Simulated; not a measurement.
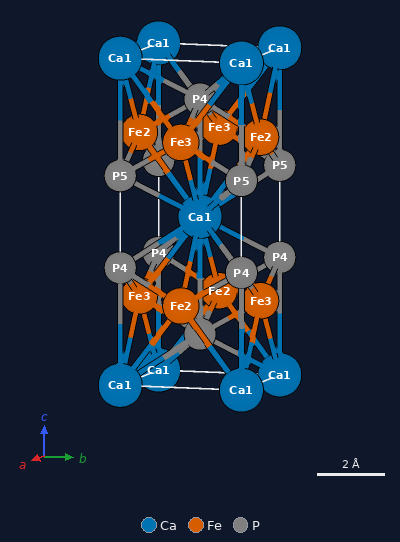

**Figure 1.** The input geometry (ball-and-stick view of the cell 2 times as large as that of the calculation, set on its symmetry axes, seen slightly off an axis; atoms are numbered from 1 in the order of the input).

**Band-structure calculation of CaFe2P2**

CaFe2P2 (5 atoms in the cell), computed with DFT PBE, scalar-relativistic, plane waves, PAW, no spin polarisation.

The structure derives from an entry of the Crystallography Open Database. Figures and captions count atoms from 1; the log counts them from 0 in places.

Input
```yaml
crystal:
  lattice:
    - [-1.9129246649, 1.9129246649, 4.9626202259]
    - [1.9129246649, -1.9129246649, 4.9626202259]
    - [1.9129246649, 1.9129246649, -4.9626202259]
  atoms:
    - { symbol: Ca, position: [0.0, 0.0, 0.0] }
    - { symbol: Fe, position: [0.75, 0.25, 0.5] }
    - { symbol: Fe, position: [0.25, 0.75, 0.5] }
    - { symbol: P, position: [0.3593054818, 0.3593054818, 0.0] }
    - { symbol: P, position: [0.6406945182, 0.6406945182, 0.0] }
basis:
  ecutwfc: 420
kpoints:
  mp_grid: { grid: [14, 14, 14] }
  band_path:
    path:
      - [[0.0, 0.0, 0.0], [0.0, 0.0, 0.5], [0.25, 0.25, 0.25], [0.0, 0.5, 0.0], [0.0, 0.0, 0.0], [0.5, 0.5, -0.5], [0.28714614, 0.71285386, -0.28714614]]
      - [[-0.28714614, 0.28714614, 0.28714614], [0.0, 0.0, 0.0]]
      - [[0.0, 0.0, 0.5], [-0.07429227, 0.07429227, 0.5]]
      - [[0.5, 0.5, -0.07429227], [0.5, 0.5, -0.5]]
    npoints: 14
hamiltonian:
  xc: pbe
scf:
  occupations: { method: gaussian, width: 0.1 }
  n_extra_bands: 12
output:
  forces: true
  stress: true
  eigenvalues: true
  populations: true
  dos: { projected: true, de: 0.02, nscf_kmesh: { grid: [21, 21, 21] } }
  bader: true
  write_density: true
  write_potential: true
  elf: true
  volumetric_format: npy
```

Launch command:
```bash
dft run input.yaml --threads 1 --pin off --max-ram 2560MiB --backend cpu --events-out ev --progress --plain --runs-dir out
```

Output
```
scf.n_extra_bands = 12 over 26 filled bands (N_el = 52.0): the run solves 38 bands
Engine: dft, aarch64-unknown-linux-gnu
Pseudopotentials: kind: paw
Pseudopotential: Ca, paw, valence charge 10, recommended cutoff 420 eV (normal), Ca.paw
Pseudopotential: Fe, paw, valence charge 16, recommended cutoff 420 eV (normal), Fe.paw
Pseudopotential: P, paw, valence charge 5, recommended cutoff 420 eV (normal), P.paw
Functional definition: PBE
  parameter kappa = 0.804
  parameter beta = 0.06672455060314922
  exchange = pbe_x(kappa = kappa, mu = beta*pi^2/3)
  correlation = pbe_c(beta = beta)
Crystal: 5 atoms, lattice volume = 72.638 Å³
Basis set: ecut = 420 eV, 1421 PW (Γ), exchange–correlation on 80×80×80 points (8 copies of the dense FFT grid, shifted against one another)
Bands: 38, of which v1, the nominal top of the filled ones, is band 26 counted from 1 (25 counted from 0)
Symmetry: 16 space group operations
Space group: I4/mmm (ITA 139), of the structure as read, at distance tolerance 4.2e-5 Å
k-points: 244 of 2744
Non-local potential: Ca, projectors of the file, l = 0: 3, l = 1: 2, l = 2: 2
Non-local potential: Fe, projectors of the file, l = 0: 3, l = 1: 2, l = 2: 3, l = 3: 1
Non-local potential: P, projectors of the file, l = 0: 2, l = 1: 2, l = 2: 2
PAW form: soft (Blöchl's): semilocal exchange-correlation on the pseudo side does not see the compensation charge
PAW one-centre angular grid: Ca, 110 points (default); XC on 64 Gauss nodes
PAW one-centre angular grid: Fe, 590 points (default); XC on 64 Gauss nodes
PAW one-centre angular grid: P, 110 points (default); XC on 64 Gauss nodes
Initial density: superposition of atomic densities (neutral atoms: chi_scale 0, normalization atom), corrected by the library's trained network
Initial wavefunctions: pseudopotential atomic-orbital guess
Functional: x = pbe(κ = 0.804, μ = 0.2195149727645171), c = pbe(β = 0.06672455060314922)
SCF iter   1: F=—  HF=-12293.521338 eV  |F-HF|=—  |Δ(HF+E_count)|=         —  Δρ=5.17e-3  dr2=1.91e-2  ethr=1.77e-3  ⟨swp⟩=7.6  Hψ=47084  notcnv=0  defer=221
preconditioner: auto → Kerker (q_TF=auto, 2.580 Å⁻¹)  [metal: Δε(μ)=0.008 eV  Ē_g=11.106 eV  σ=0.100 eV  W_gap=0.04  n_scr=24 (ndim 8)  ℏωp=25.4 eV  f_vac=0.000  D(μ)=1.85/eV (n_scr^D=10)]
SCF iter   2: F=—  HF=-12293.520537 eV  |F-HF|=—  |Δ(HF+E_count)|=   8.00e-4  Δρ=1.22e-3  dr2=1.06e-3  ethr=3.68e-5  ⟨swp⟩=1.7  Hψ=11746  notcnv=0  defer=300
SCF iter   3: F=—  HF=-12293.520453 eV  |F-HF|=—  |Δ(HF+E_count)|=   8.39e-5  Δρ=7.12e-4  dr2=4.28e-4  ethr=2.03e-6  ⟨swp⟩=2.3  Hψ=11350  notcnv=0  defer=300
SCF iter   4: F=—  HF=-12293.520409 eV  |F-HF|=—  |Δ(HF+E_count)|=   4.44e-5  Δρ=1.39e-4  dr2=1.33e-5  ethr=8.23e-7  ⟨swp⟩=2.0  Hψ=10291  notcnv=0  defer=300
SCF iter   5: F=—  HF=-12293.520407 eV  |F-HF|=—  |Δ(HF+E_count)|=   1.54e-6  Δρ=3.61e-5  dr2=1.29e-6  ethr=2.56e-8  ⟨swp⟩=2.3  Hψ=10759  notcnv=0  defer=300
SCF iter   6: F=—  HF=-12293.520407 eV  |F-HF|=—  |Δ(HF+E_count)|=   7.61e-8  Δρ=1.31e-5  dr2=1.86e-7  ethr=2.48e-9  ⟨swp⟩=2.4  Hψ=11933  notcnv=0  defer=300
SCF iter   7: F=-12293.520407 eV  HF=-12293.520407 eV  |F-HF|=6.31e-9  |Δ(HF+E_count)|=   1.29e-8  Δρ=3.30e-6  dr2=1.36e-8  ethr=1.92e-10  ⟨swp⟩=13.8  Hψ=63133  notcnv=0
SCF 1 converged in 7 iterations: F = -12293.520407 eV  dr2 = 1.36e-8
  greatest PAW one-centre occupation: 1.000 electrons in one spin orbital (limit 2), on the Fe atom at site 2 (counted from 0), in its partial waves of l = 0
```

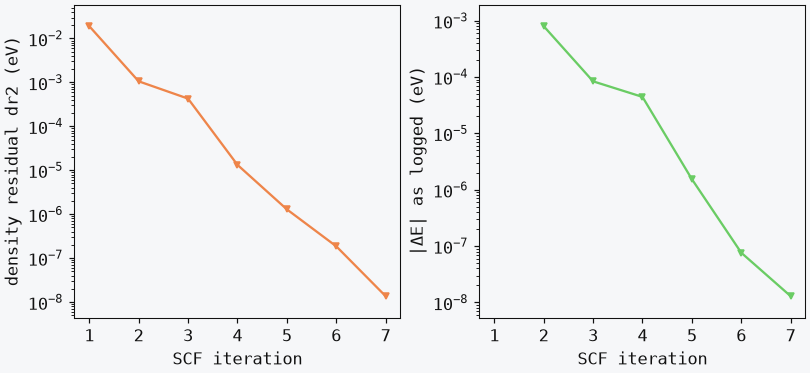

**Figure 2.** Convergence of the self-consistent field: density residual dr2 and size of the energy change against the SCF iteration. The residual falls at every step.

```
NSCF: frozen V_eff on 130 k-points
NSCF: frozen V_eff on 726 k-points
SCF converged after 7 iterations
Free energy (F): -12293.520407 eV
Harris-Foulkes:  -12293.520407 eV  (|F-HF|=6.31e-9)
Internal energy: -12293.510985 eV  (E = F + TS)
E sigma→0 (E₀):  -12293.515696 eV
Entropy (-TS):   -0.009422 eV (-1.884 meV/atom)
Fermi energy:    13.369607 eV
--- Per-component energies (eV) ---
  E_band       = -608.096924
  E_kinetic    = 1142.957251
  E_local      = -6941.824649  (includes V_loc(G=0)·N_el)
  E_nonlocal   = 558.656648
  E_hartree    = 2956.235816
  E_xc         = -503.731419
  E_vxc        = -606.842717  (∫ρ·V_xc dr)
  E_paw        = -4726.863330  (= ΣΔE_a)
  E_vpaw       = -673.511964  (= ΣTr[D̂ρ^β])
  E_aug_tail   = 0.001701  (compensation charges beyond the density's cutoff)
  E_ewald      = -4778.943004
  E_smearing   = -0.009422  (= −TS)
  E_closure    = -0.000000  (closes the sum)
  Σ components = -12293.520407   (vs F -12293.520407, Δ=0.00e0)
--- Forces (eV/Å), atoms counted from 1 ---
  atom   1  Ca    -0.00000000     0.00000000     0.00000000
  atom   2  Fe     0.00000000     0.00000000     0.00000000
  atom   3  Fe     0.00000000    -0.00000000     0.00000000
  atom   4  P      0.00000000     0.00000000    -0.00132657
  atom   5  P      0.00000000    -0.00000000     0.00132657
  max |Σ_I F_I| component: 1.04e-17 eV/Å
--- Stress (GPa, compression-positive) ---
       -0.011282       0.000000      -0.000000
        0.000000      -0.011282       0.000000
       -0.000000       0.000000      -0.007299
  P = ⅓ Tr σ = -0.0100 GPa (-0.100 kbar)
--- Band table (eV; the first three rows and the last of 244) ---
  k-point 0: bands = ["-73.3425", "-73.3208", "-39.5817", "-39.5817", "-39.4730", "-39.4730", "-39.2925", "-39.2673", "-27.1313", "-8.1866", "-8.1866", "-8.1800", "0.2487", "3.1385", "6.9768", "9.2519", "9.2519", "9.5048", "10.0639", "10.0639", "10.3923", "12.5380", "12.6507", "12.9352", "13.1499", "13.1499", "13.9277", "14.2117", "15.6891", "15.6891", "17.2335", "17.6653", "18.2598", "18.3558", "18.4412", "18.9384", "18.9384", "19.2255"]
  k-point 1: bands = ["-73.3420", "-73.3214", "-39.5825", "-39.5758", "-39.4792", "-39.4724", "-39.2919", "-39.2679", "-27.1305", "-8.1942", "-8.1917", "-8.1783", "0.3318", "3.1320", "7.0522", "9.0930", "9.2626", "9.5554", "9.8694", "10.0883", "10.4590", "12.4929", "12.6454", "12.8596", "13.0645", "13.0729", "14.0068", "14.0599", "15.3191", "15.9946", "17.4146", "17.9204", "17.9476", "18.5134", "18.7028", "18.8939", "18.9992", "19.5861"]
  k-point 2: bands = ["-73.3405", "-73.3229", "-39.5846", "-39.5593", "-39.4964", "-39.4709", "-39.2901", "-39.2696", "-27.1283", "-8.2144", "-8.2063", "-8.1733", "0.5678", "3.1173", "7.2403", "8.7458", "9.2914", "9.3710", "9.7048", "10.1388", "10.6028", "12.4092", "12.5877", "12.6801", "12.8740", "12.8771", "13.7850", "14.1328", "14.7939", "16.6709", "17.5524", "17.5642", "18.2352", "18.2720", "18.8926", "19.0899", "19.6941", "20.4213"]
  k-point 243: bands = ["-73.3425", "-73.3208", "-39.5817", "-39.5817", "-39.4730", "-39.4730", "-39.2926", "-39.2673", "-27.1308", "-8.1997", "-8.1862", "-8.1862", "1.1350", "1.7197", "7.5581", "9.3701", "9.3701", "9.8138", "9.8138", "9.9528", "10.4183", "11.8054", "12.9739", "13.3310", "13.3310", "13.6420", "13.9277", "14.9624", "15.4019", "16.6926", "16.6926", "17.2306", "17.4779", "18.3243", "18.3243", "18.3734", "19.2898", "19.2898"]
--- Löwdin populations: 5 sites ---
  site symbol       q [e]
     0     Ca      8.4452
     1     Fe     15.8731
     2     Fe     15.8731
     3      P      5.3759
     4      P      5.3759
  spilling = 0.020322 (of n_electrons = 52.000000)
--- Bader charges: 5 sites ---
  site symbol  charge [e]  shift [e]
     0     Ca      1.3476     0.0000
     1     Fe      0.1308     0.0062
     2     Fe      0.1308     0.0062
     3      P     -0.8046     0.0062
     4      P     -0.8046     0.0062
  estimated error of the sums over rays = 6.5e-4 e
```

File bader_charges.tsv
```
# site	symbol	x_ang	y_ang	z_ang	partial_charge_e	electrons	volume_ang3	relative_density_drop	shared_charge_e	partial_wave_shift_e
# quadrature_error_electrons = 6.5e-4
0	Ca	0.0000	0.0000	0.0000	1.34763	18.65237	12.61	-	1.34763	0.00002
1	Fe	0.0000	1.9129	2.4813	0.13076	25.86924	11.81	-	0.13076	0.00618
2	Fe	1.9129	0.0000	2.4813	0.13076	25.86924	11.81	-	0.13076	0.00618
3	P	0.0000	0.0000	3.5662	-0.80456	15.80456	18.21	-	-0.80456	0.00617
4	P	0.0000	0.0000	6.3590	-0.80457	15.80457	18.21	-	-0.80457	0.00617
```

File populations.tsv
```
# site	symbol	l	j	q
# orbitals = lowdin
# n_electrons = 52.000000
# spilling = 0.020322
0	Ca	0_3S	-	1.987097
0	Ca	0_4S	-	0.468335
0	Ca	1_3P	-	5.989765
1	Fe	0_3S	-	1.976364
1	Fe	0_4S	-	0.575430
1	Fe	1_3P	-	5.992229
1	Fe	2_3D	-	7.329092
2	Fe	0_3S	-	1.976364
2	Fe	0_4S	-	0.575430
2	Fe	1_3P	-	5.992229
2	Fe	2_3D	-	7.329092
3	P	0_3S	-	1.567296
3	P	1_3P	-	3.808626
4	P	0_3S	-	1.567296
4	P	1_3P	-	3.808626
```

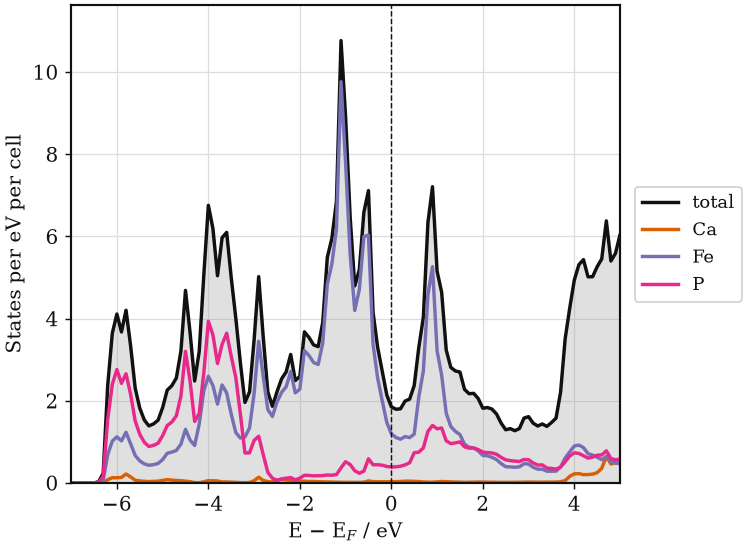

**Figure 3.** Density of states (projected on Löwdin-orthogonalised atomic shells), with energies from the Fermi level. There are states at the Fermi level: a metal at this level of theory.

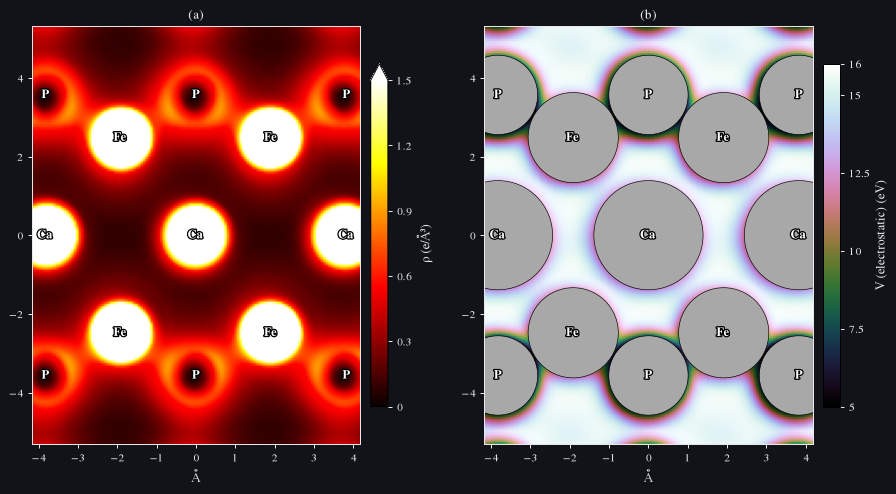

**Figure 4.** (a) valence pseudo-density; (b) electrostatic potential energy of an electron on the (010) plane of the conventional cell. Grey discs, where drawn, cover atomic cores. The plane passes through Ca, Fe and P nuclei. Fe–P (2.20 Å): ρ at the midpoint is about 0.65 e/Å³. Ca–Fe (3.13 Å): the density is about 0.12 e/Å³ at the midpoint. Away from the nuclei the density in this plane falls to 0.05 e/Å³ at its lowest. Outside the cores the potential energy rises away from the atoms and is highest about 1.6 Å from the nearest atoms; outside the discs it spans about 10 eV, and its zero is arbitrary. In a PAW calculation such maps are meaningful between the atoms, not at the nuclei.

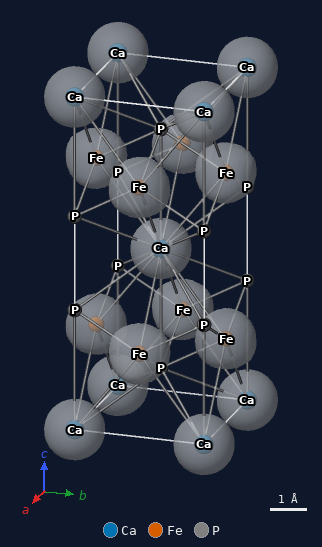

**Figure 5.** Isosurface of the valence electron density at 0.8 e/Å³ (grey), seen at an oblique angle. Sticks mark near contacts. The outline is the cell set on symmetry axes. At this value the density breaks into separate islands; it holds about 65 % of the electrons treated as valence (semicore included). It is pinched off along the Fe–P (2.20 Å), Ca–P (3.04 Å) and Ca–Fe (3.13 Å) contacts. On the grid the lowest density along these lines, outside the cores, is 0.65 e/Å³ (Fe–P, 2.20 Å), 0.13 e/Å³ (Ca–P, 3.04 Å) and 0.11 e/Å³ (Ca–Fe, 3.13 Å).

Key numbers

```json
{"quantity": "outcome", "value": "converged"}
{"quantity": "space group (tolerance 0.01 Å)", "value": "I4/mmm (139)"}
{"quantity": "electrons treated", "value": "52"}
{"quantity": "free energy", "value": "−12293.5204 eV"}
{"quantity": "Fermi energy", "value": "13.370 eV"}
{"quantity": "gap on the k-point mesh", "value": "none (metallic)"}
{"quantity": "pressure", "value": "−0.01 GPa"}
{"quantity": "largest force (length of the vector)", "value": "0.001 eV/Å"}
{"quantity": "hardware", "value": "1 thread of Arm Neoverse V2, 24 GiB of memory available, shared host"}
{"quantity": "wall time", "value": "2.9 min"}
{"quantity": "peak memory", "value": "1.3 GiB"}
```

The run has no spin polarisation, so a magnetic state may lie lower.
